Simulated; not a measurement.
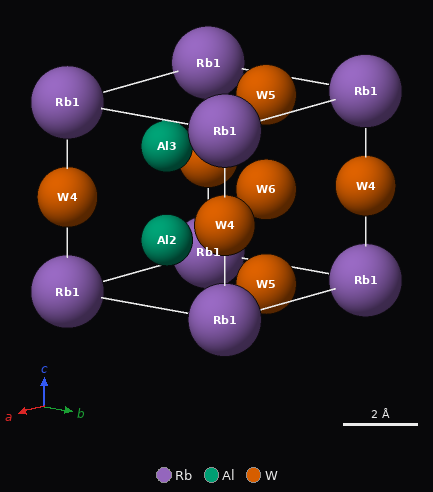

Fig. 1: The structure (spheres-only view of the cell of the calculation, seen at an oblique angle; atoms are numbered from 1 in the order of the input). An atom can appear more than once, as a periodic image.

## Single-point calculation, with input and output: RbAl2W3

- system: RbAl2W3 (P-6m2, 6 atoms in the cell)
- method: DFT, PBE, dispersion d4, plane waves, PAW, no spin polarisation

The structure was made by a generator, so it may or may not be a known phase. Figures and captions count atoms from 1; the log counts them from 0 in places.

## The input
```yaml
crystal:
  lattice:
    - [4.7039651324, 0.0, 0.0]
    - [-2.3519825662, 4.0737533031, 0.0]
    - [0.0, 0.0, 5.6024569887]
  atoms:
    - { symbol: Rb, position: [0.0, 0.0, 0.0] }
    - { symbol: Al, position: [0.6666666667, 0.3333333333, 0.2523099912] }
    - { symbol: Al, position: [0.6666666667, 0.3333333333, 0.7476900088] }
    - { symbol: W, position: [0.0, 0.0, 0.5] }
    - { symbol: W, position: [0.3333333333, 0.6666666667, 0.0] }
    - { symbol: W, position: [0.3333333333, 0.6666666667, 0.5] }
basis:
  ecutwfc: 420
kpoints:
  mp_grid: { grid: [12, 12, 8] }
hamiltonian:
  xc: pbe
  dispersion: d4
scf:
  occupations: { method: gaussian, width: 0.1 }
  convergence: { dr2_threshold: 1.0e-11 }
output:
  forces: true
  eigenvalues: true
  stress: true
```

Hardware: 1 thread of Intel Xeon @ 2.50GHz (Skylake/Cascade Lake), 12 GiB of memory available, shared host.

Launched with:
```bash
dft run input.yaml --threads 1 --pin off --max-ram 2560MiB --backend cpu --events-out ev --progress --plain --runs-dir out
```

## The program's output
```
Engine: dft, x86_64-unknown-linux-gnu
Pseudopotentials: kind: paw
Pseudopotential: Rb, paw, valence charge 9, recommended cutoff 420 eV (normal), Rb.paw
Pseudopotential: Al, paw, valence charge 3, recommended cutoff 420 eV (normal), Al.paw
Pseudopotential: W, paw, valence charge 14, recommended cutoff 420 eV (normal), W.paw
Functional definition: PBE
  parameter kappa = 0.804
  parameter beta = 0.06672455060314922
  exchange = pbe_x(kappa = kappa, mu = beta*pi^2/3)
  correlation = pbe_c(beta = beta)
Crystal: 6 atoms, lattice volume = 107.359 Å³
Basis set: ecut = 420 eV, 2089 PW (Γ), exchange–correlation on 64×64×80 points (8 copies of the dense FFT grid, shifted against one another)
Bands: 35, of which v1, the nominal top of the filled ones, is band 29 counted from 1 (28 counted from 0)
Symmetry: 12 space group operations
Space group: P-6m2 (ITA 187), of the structure as read, at distance tolerance 4.8e-5 Å
k-points: 95 of 1152 (time reversal used)
Non-local potential: Rb, projectors of the file, l = 0: 3, l = 1: 2, l = 2: 2
Non-local potential: Al, projectors of the file, l = 0: 2, l = 1: 2, l = 2: 1
Non-local potential: W, projectors of the file, l = 0: 3, l = 1: 2, l = 2: 2, l = 3: 1
PAW form: soft (Blöchl's): semilocal exchange-correlation on the pseudo side does not see the compensation charge
PAW one-centre angular grid: Rb, 110 points (default); XC on 64 Gauss nodes
PAW one-centre angular grid: Al, 110 points (default); XC on 64 Gauss nodes
PAW one-centre angular grid: W, 590 points (default); XC on 64 Gauss nodes
Initial density: superposition of atomic densities (neutral atoms: chi_scale 0, normalization atom), corrected by the library's trained network
Initial wavefunctions: pseudopotential atomic-orbital guess
Functional: x = pbe(κ = 0.804, μ = 0.2195149727645171), c = pbe(β = 0.06672455060314922)
SCF iter   1: F=—  HF=-35491.499192 eV  |F-HF|=—  |Δ(HF+E_count)|=         —  Δρ=1.42e-2  dr2=3.03e-1  ethr=1.77e-3  ⟨swp⟩=6.4  Hψ=15230  notcnv=0
preconditioner: auto → Kerker (q_TF=auto, 2.455 Å⁻¹)  [metal: Δε(μ)=0.004 eV  Ē_g=6.039 eV  σ=0.100 eV  W_gap=0.02  n_scr=22 (ndim 8)  ℏωp=20.0 eV  f_vac=0.000  D(μ)=5.71/eV (n_scr^D=58)]
SCF iter   2: F=—  HF=-35491.448492 eV  |F-HF|=—  |Δ(HF+E_count)|=   5.07e-2  Δρ=7.74e-3  dr2=9.74e-2  ethr=5.32e-4  ⟨swp⟩=1.1  Hψ=4103  notcnv=0
SCF iter   3: F=—  HF=-35491.425387 eV  |F-HF|=—  |Δ(HF+E_count)|=   2.31e-2  Δρ=1.08e-3  dr2=1.52e-3  ethr=1.71e-4  ⟨swp⟩=2.0  Hψ=4551  notcnv=0
SCF iter   4: F=—  HF=-35491.425098 eV  |F-HF|=—  |Δ(HF+E_count)|=   2.89e-4  Δρ=2.75e-4  dr2=1.55e-4  ethr=2.67e-6  ⟨swp⟩=2.6  Hψ=5496  notcnv=0
SCF iter   5: F=—  HF=-35491.425064 eV  |F-HF|=—  |Δ(HF+E_count)|=   3.38e-5  Δρ=6.61e-5  dr2=4.56e-6  ethr=2.72e-7  ⟨swp⟩=2.0  Hψ=4594  notcnv=0
SCF iter   6: F=—  HF=-35491.425123 eV  |F-HF|=—  |Δ(HF+E_count)|=   5.91e-5  Δρ=1.67e-5  dr2=2.98e-7  ethr=8.00e-9  ⟨swp⟩=2.0  Hψ=4691  notcnv=0  defer=64
SCF iter   7: F=—  HF=-35491.425123 eV  |F-HF|=—  |Δ(HF+E_count)|=   3.33e-9  Δρ=3.22e-6  dr2=1.65e-8  ethr=5.23e-10  ⟨swp⟩=2.3  Hψ=4752  notcnv=0  defer=65
SCF iter   8: F=—  HF=-35491.425123 eV  |F-HF|=—  |Δ(HF+E_count)|=  6.26e-10  Δρ=7.73e-7  dr2=7.62e-10  ethr=2.89e-11  ⟨swp⟩=2.5  Hψ=4721  notcnv=0  defer=65
SCF iter   9: F=—  HF=-35491.425123 eV  |F-HF|=—  |Δ(HF+E_count)|=  1.16e-10  Δρ=1.60e-7  dr2=4.25e-11  ethr=1.34e-12  ⟨swp⟩=2.0  Hψ=4516  notcnv=0  defer=65
SCF iter  10: F=-35491.425123 eV  HF=-35491.425123 eV  |F-HF|=0.00e0  |Δ(HF+E_count)|=  7.28e-12  Δρ=4.03e-8  dr2=2.00e-12  ethr=1.00e-12  ⟨swp⟩=10.7  Hψ=17278  notcnv=0
SCF 1 converged in 10 iterations: F = -35491.425123 eV  dr2 = 2.00e-12
  greatest PAW one-centre occupation: 1.000 electrons in one spin orbital (limit 2), on the W atom at site 5 (counted from 0), in its partial waves of l = 0
```

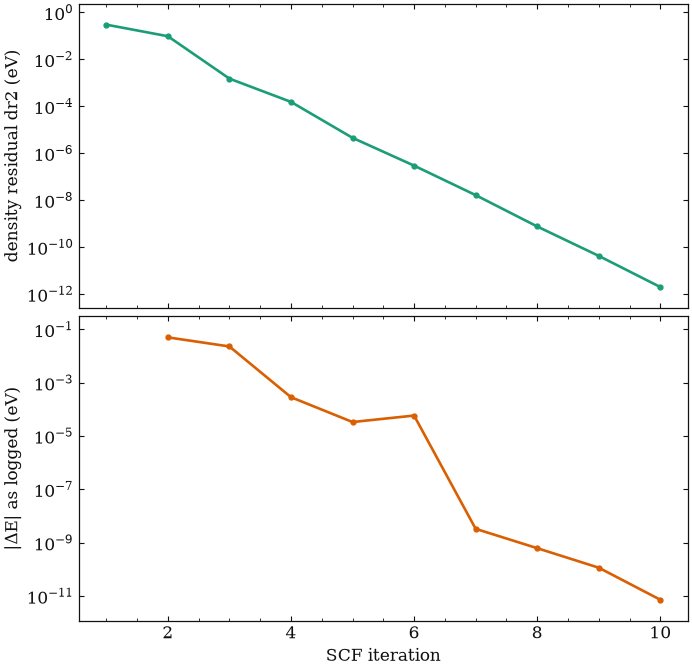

Fig. 2: Convergence of the self-consistent field: density residual dr2 and size of the energy change against the SCF iteration. The residual falls at every step.

```
SCF converged after 10 iterations
Free energy (F): -35491.425123 eV
Harris-Foulkes:  -35491.425123 eV  (|F-HF|=0.00e0)
Internal energy: -35491.395078 eV  (E = F + TS)
E sigma→0 (E₀):  -35491.410101 eV
Entropy (-TS):   -0.030045 eV (-5.008 meV/atom)
Fermi energy:    14.601035 eV
--- Per-component energies (eV) ---
  E_band       = -490.906877
  E_kinetic    = 1588.057482
  E_local      = -3494.762104  (includes V_loc(G=0)·N_el)
  E_nonlocal   = 201.755178
  E_hartree    = 1271.100390
  E_xc         = -1008.229119
  E_vxc        = -908.330829  (∫ρ·V_xc dr)
  E_paw        = -29241.036602  (= ΣΔE_a)
  E_vpaw       = -419.827189  (= ΣTr[D̂ρ^β])
  E_aug_tail   = -0.000183  (compensation charges beyond the density's cutoff)
  E_ewald      = -4805.671224
  E_disp       = -2.608893  (pairwise vdW)
  E_smearing   = -0.030045  (= −TS)
  E_closure    = 0.000000  (closes the sum)
  Σ components = -35491.425123   (vs F -35491.425123, Δ=0.00e0)
--- Forces (eV/Å), atoms counted from 1 ---
  atom   1  Rb    -0.00000000    -0.00000000     0.00000000
  atom   2  Al    -0.00000000     0.00000000    -0.00807793
  atom   3  Al     0.00000000     0.00000000     0.00807793
  atom   4  W     -0.00000000    -0.00000000     0.00000000
  atom   5  W      0.00000000     0.00000000    -0.00000000
  atom   6  W      0.00000000     0.00000000    -0.00000000
  max |Σ_I F_I| component: 1.40e-16 eV/Å
--- Stress (GPa, compression-positive) ---
       -3.732381       0.000000       0.000000
        0.000000      -3.732381       0.000000
        0.000000       0.000000      -3.821587
  P = ⅓ Tr σ = -3.7621 GPa (-37.621 kbar)
--- Band table (eV; the first three rows and the last of 95) ---
  k-point 0: bands = ["-59.3300", "-59.2508", "-59.1037", "-23.8665", "-23.7064", "-23.7064", "-23.6574", "-23.6012", "-23.6012", "-23.1128", "-23.0713", "-23.0713", "-12.6009", "2.6904", "2.6904", "2.8134", "5.9162", "10.1411", "11.2870", "11.5794", "11.5794", "11.7795", "11.7795", "12.1041", "13.7236", "13.7236", "13.7832", "14.0127", "14.0127", "14.6461", "14.6461", "16.3769", "16.7064", "16.7064", "17.5101"]
  k-point 1: bands = ["-59.3297", "-59.2509", "-59.1040", "-23.8436", "-23.7052", "-23.7052", "-23.6568", "-23.6023", "-23.6023", "-23.1391", "-23.0715", "-23.0715", "-12.5963", "2.6871", "2.6871", "2.7333", "6.0365", "9.7958", "11.4306", "11.6648", "11.6648", "11.7979", "11.7979", "12.4463", "13.6730", "13.6730", "13.9770", "13.9770", "14.0362", "14.7071", "14.7071", "16.3609", "16.3609", "16.4167", "17.7284"]
  k-point 2: bands = ["-59.3287", "-59.2512", "-59.1047", "-23.7817", "-23.7020", "-23.7020", "-23.6528", "-23.6052", "-23.6052", "-23.2118", "-23.0719", "-23.0719", "-12.5849", "2.5541", "2.6792", "2.6792", "6.3524", "9.1263", "11.8012", "11.8012", "11.8608", "11.9562", "11.9562", "13.0728", "13.5546", "13.5546", "13.8424", "13.8424", "14.6822", "14.8123", "14.8123", "15.8920", "15.8920", "16.5161", "17.9592"]
  k-point 94: bands = ["-59.3273", "-59.2332", "-59.1245", "-23.7740", "-23.6803", "-23.6128", "-23.6128", "-23.5919", "-23.4225", "-23.3911", "-23.3544", "-22.9908", "-12.5094", "2.4115", "2.4410", "2.5797", "8.2067", "9.3059", "10.4590", "11.1742", "11.7175", "12.1767", "12.2450", "12.3631", "13.4033", "13.4376", "14.2184", "14.5879", "14.7583", "14.8152", "14.9988", "15.5373", "16.0368", "16.1916", "16.8775"]
```

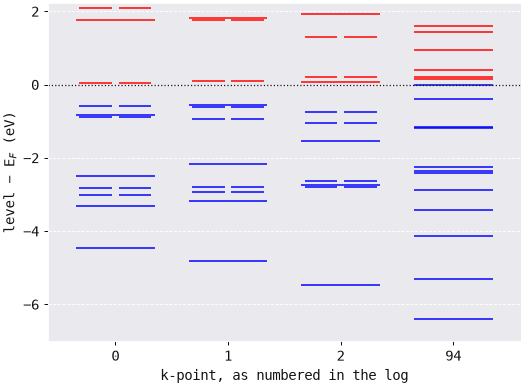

Fig. 3: Kohn–Sham levels near the Fermi level (dotted) at the few k-points that the log prints; levels within 0.02 eV of each other stand side by side. The system is metallic on the full mesh.

## Summary

- outcome: converged
- space group (tolerance 0.01 Å): P-6m2 (187)
- electrons treated: 57
- free energy: −35491.4251 eV
- Fermi energy: 14.601 eV
- gap on the k-point mesh: none (metallic)
- pressure: −3.76 GPa
- largest force (length of the vector): 0.008 eV/Å
- wall time: 48 s
- peak memory: 0.56 GiB

## Notes

Settings chosen away from the usual ones: scf.convergence.dr2_threshold set to 1e-11; hamiltonian.dispersion set to d4. Spin–orbit coupling is left out, which matters for W.
